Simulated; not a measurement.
Geometry relaxation, with input and output: Ga$_{24}$As$_{23}$Se (part 1 of 3)

System: Ga$_{24}$As$_{23}$Se (defect cell, 48 atoms in the cell).
Method: DFT PBE, scalar-relativistic, plane waves, PAW, spin-polarised.

The structure derives from a Materials Project entry.

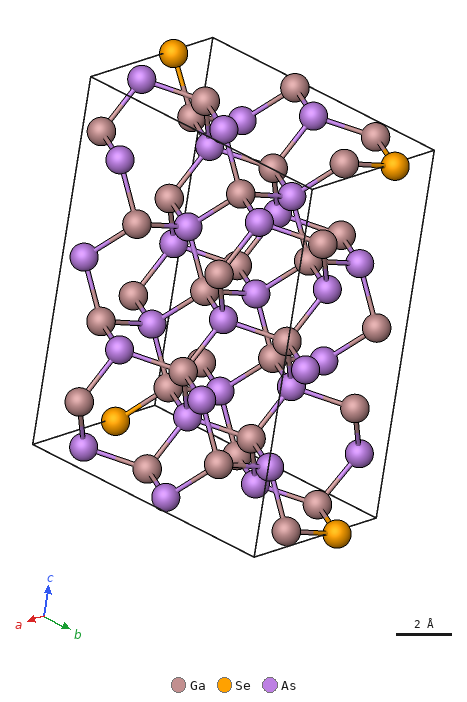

Fig. 1: The starting structure (ball-and-stick view of the cell of the calculation, seen slightly off an axis). An atom can appear more than once, as a periodic image.

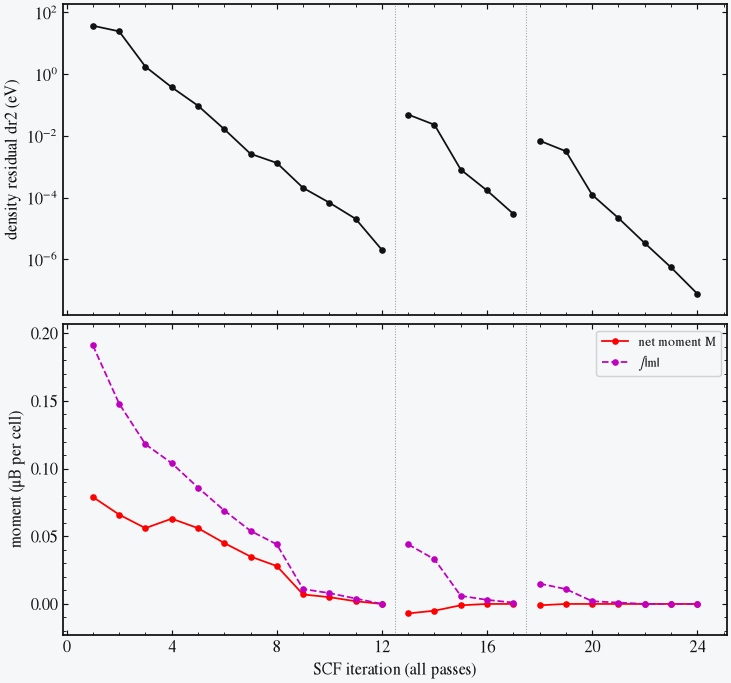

Fig. 2: Convergence of the self-consistent field: density residual dr2 and magnetic moment against the SCF iteration. The dotted lines part the SCF passes of the relaxation: geometry steps, rejected trials and re-solves on a re-selected basis. The passes take 12, 5 and 7 iterations. The net moment stays at 0.0 μB per cell, and ∫|m| falls to zero.

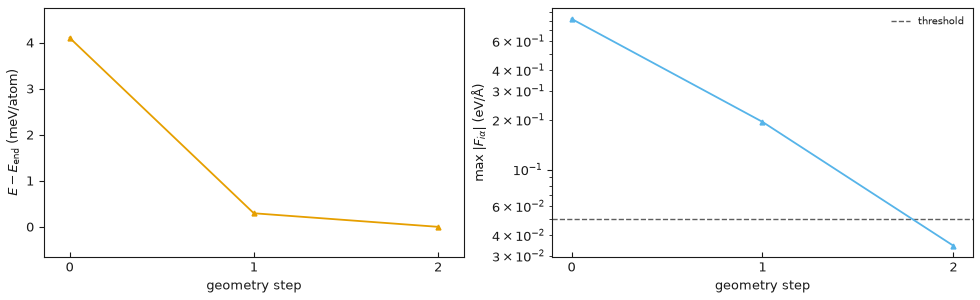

Fig. 3: Progress of the relaxation, step by step (the first geometry is step 0 here and step 1 in the log).

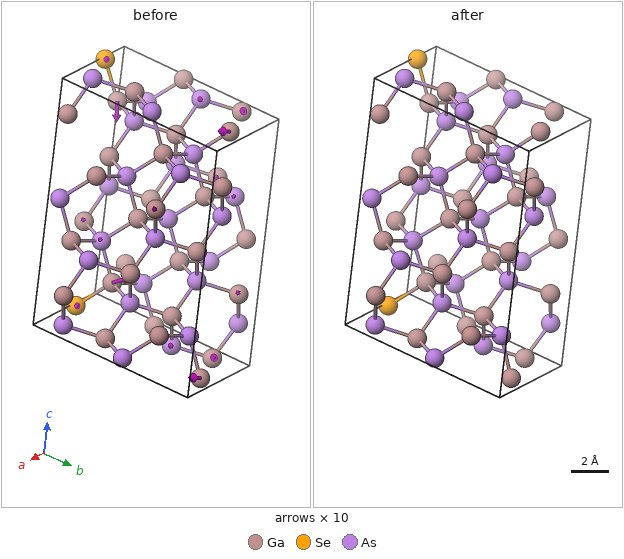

Fig. 4: Before (left) and after (right) the relaxation, at one scale (ball-and-stick view of the cell of the calculation, seen slightly off an axis). The pink arrows give the displacements, magnified 10 times. The energy falls by 4.1 meV per atom in 2 geometry steps. Largest force component: 0.82 eV/Å at the start, 0.035 eV/Å at the end. The largest moves, 0.12 Å, are those of Ga16 and Ga23. By element the largest moves are Ga 0.12 Å, Se 0.04 Å, As 0.03 Å. The lattice vectors keep their values. Distances before and after: Ga14–Se25 2.417 → 2.551 Å, Ga23–Se25 2.441 → 2.550 Å, Ga16–Se25 2.457 → 2.551 Å, Ga16–As40 2.498 → 2.443 Å. Among the angles that change: Se25–Ga16–As27 111.8° → 106.8°, Ga20–As34–Ga23 109.8° → 106.0°, As36–Ga23–As47 108.3° → 111.6°. (Atoms are counted from 1 in the order of the input.)

These pictures come from the run below.

**Input**
```yaml
crystal:
  lattice:
    - [5.990386, -3.458551, 6.586109]
    - [-5.990386, 3.458551, 6.586109]
    - [-5.990386, -10.375652, -6.586108]
  atoms:
    - { symbol: Ga, position: [0.1643120385, 0.8250428886, 0.0002215237], spin: 0.5 }
    - { symbol: Ga, position: [0.666659, 0.333325, 0.0] }
    - { symbol: Ga, position: [0.833325, 0.999991, 0.833333] }
    - { symbol: Ga, position: [0.333325, 0.499991, 0.833333] }
    - { symbol: Ga, position: [0.499993, 0.166659, 0.666667] }
    - { symbol: Ga, position: [0.999993, 0.666659, 0.666667] }
    - { symbol: Ga, position: [0.166659, 0.333325, 0.5] }
    - { symbol: Ga, position: [0.666659, 0.833325, 0.5] }
    - { symbol: Ga, position: [0.833325, 0.499991, 0.333333] }
    - { symbol: Ga, position: [0.333325, 0.999991, 0.333333] }
    - { symbol: Ga, position: [0.499993, 0.666659, 0.166667] }
    - { symbol: Ga, position: [0.999993, 0.166659, 0.166667] }
    - { symbol: Ga, position: [0.083325, 0.416659, 0.0] }
    - { symbol: Ga, position: [0.582789459, 0.9152857862, 2.88198e-05], spin: 0.5 }
    - { symbol: Ga, position: [0.749991, 0.583325, 0.833333] }
    - { symbol: Ga, position: [0.2453636248, 0.084388416, 0.8349377113], spin: 0.5 }
    - { symbol: Ga, position: [0.416659, 0.749993, 0.666667] }
    - { symbol: Ga, position: [0.916659, 0.249993, 0.666667] }
    - { symbol: Ga, position: [0.083325, 0.916659, 0.5] }
    - { symbol: Ga, position: [0.583325, 0.416659, 0.5] }
    - { symbol: Ga, position: [0.749991, 0.083325, 0.333333] }
    - { symbol: Ga, position: [0.249991, 0.583325, 0.333333] }
    - { symbol: Ga, position: [0.4156508173, 0.2459769599, 0.167728516], spin: 0.5 }
    - { symbol: Ga, position: [0.916659, 0.749993, 0.166667] }
    - { symbol: Se, position: [0.35751887, 0.0197521179, 0.0005774919], spin: 0.5 }
    - { symbol: As, position: [0.853675, 0.520341, 0.0] }
    - { symbol: As, position: [0.020341, 0.187007, 0.833333] }
    - { symbol: As, position: [0.520341, 0.687007, 0.833333] }
    - { symbol: As, position: [0.687009, 0.353675, 0.666667] }
    - { symbol: As, position: [0.187009, 0.853675, 0.666667] }
    - { symbol: As, position: [0.353675, 0.520341, 0.5] }
    - { symbol: As, position: [0.853675, 0.020341, 0.5] }
    - { symbol: As, position: [0.020341, 0.687007, 0.333333] }
    - { symbol: As, position: [0.520341, 0.187007, 0.333333] }
    - { symbol: As, position: [0.687009, 0.853675, 0.166667] }
    - { symbol: As, position: [0.187009, 0.353675, 0.166667] }
    - { symbol: As, position: [0.270341, 0.603675, 0.0] }
    - { symbol: As, position: [0.770341, 0.103675, 0.0] }
    - { symbol: As, position: [0.937007, 0.770341, 0.833333] }
    - { symbol: As, position: [0.437007, 0.270341, 0.833333] }
    - { symbol: As, position: [0.603675, 0.937009, 0.666667] }
    - { symbol: As, position: [0.103675, 0.437009, 0.666667] }
    - { symbol: As, position: [0.270341, 0.103675, 0.5] }
    - { symbol: As, position: [0.770341, 0.603675, 0.5] }
    - { symbol: As, position: [0.937007, 0.270341, 0.333333] }
    - { symbol: As, position: [0.437007, 0.770341, 0.333333] }
    - { symbol: As, position: [0.603675, 0.437009, 0.166667] }
    - { symbol: As, position: [0.103675, 0.937009, 0.166667] }
magnetization:
  spin_polarized: true
basis:
  ecutwfc: 420
  fft_grid_basis: typed
kpoints:
  mp_grid: { grid: [2, 2, 2] }
hamiltonian:
  xc: pbe
  pseudopotentials: { kind: paw }
scf:
  occupations: { method: gaussian, width: 0.05 }
output:
  forces: true
  stress: false
  eigenvalues: false
  bader: false
  write_density: false
  volumetric_format: npy
  populations: true
relax:
  adjacent_minimum: "off"
  max_steps: 30
  f_tol: 0.05
```

Launched with:
```bash
dft run input.yaml --threads 8 --pin off --max-ram 16384MiB --backend cpu --events-out ev --progress --plain --runs-dir out
```

**The program's output**
```
settings of this run that can trade accuracy for cost: output.eigenvalues: false. Do not mix this run's numbers with those of runs without the same settings; the input reference describes each key
Engine: dft, aarch64-unknown-linux-gnu
Pseudopotentials: kind: paw
Pseudopotential: Ga, paw, valence charge 13, recommended cutoff 420 eV (normal), Ga.paw
Pseudopotential: Se, paw, valence charge 16, recommended cutoff 420 eV (normal), Se.paw
Pseudopotential: As, paw, valence charge 15, recommended cutoff 420 eV (normal), As.paw
Functional definition: PBE
  parameter kappa = 0.804
  parameter beta = 0.06672455060314922
  exchange = pbe_x(kappa = kappa, mu = beta*pi^2/3)
  correlation = pbe_c(beta = beta)
Crystal: 48 atoms, lattice volume = 1091.611 Å³
Basis set: ecut = 420 eV, 21217 PW (Γ), exchange–correlation on 128×128×192 points (8 copies of the dense FFT grid, shifted against one another)
Bands: 406, of which v1, the nominal top of the filled ones, is band 337 counted from 1 (336 counted from 0)
Symmetry: 1 space group operations
Space group: P1 (ITA 1), of the structure as read, at distance tolerance 1.0e-4 Å
Magnetic group: BNS 1.1 (UNI 1), of the structure as read, at distance tolerance 1.0e-4 Å
k-points: 8
Non-local potential: Ga, projectors of the file, l = 0: 2, l = 1: 2, l = 2: 3, l = 3: 1
Non-local potential: Se, projectors of the file, l = 0: 2, l = 1: 2, l = 2: 3, l = 3: 1
Non-local potential: As, projectors of the file, l = 0: 2, l = 1: 2, l = 2: 3, l = 3: 1
PAW form: soft (Blöchl's): semilocal exchange-correlation on the pseudo side does not see the compensation charge
PAW one-centre angular grid: Ga, 590 points (default); XC on 64 Gauss nodes
PAW one-centre angular grid: Se, 590 points (default); XC on 64 Gauss nodes
PAW one-centre angular grid: As, 590 points (default); XC on 64 Gauss nodes
Initial density: superposition of atomic densities (chi_scale 0.1, normalization cell, long waves kept (reshape's long-wave potential 0.33 eV rms))
Starting moments: Σ|m| = 2.5 μB on 5 of 48 sites
Initial wavefunctions: pseudopotential atomic-orbital guess
Functional: x = pbe(κ = 0.804, μ = 0.2195149727645171), c = pbe(β = 0.06672455060314922)
```

Run time: the run behind this (48 atoms in its input) took 5.1 min (wall time) on 8 threads of Arm Neoverse V2, with a peak memory of 12 GiB. The host was shared with other jobs. The program was a development build.
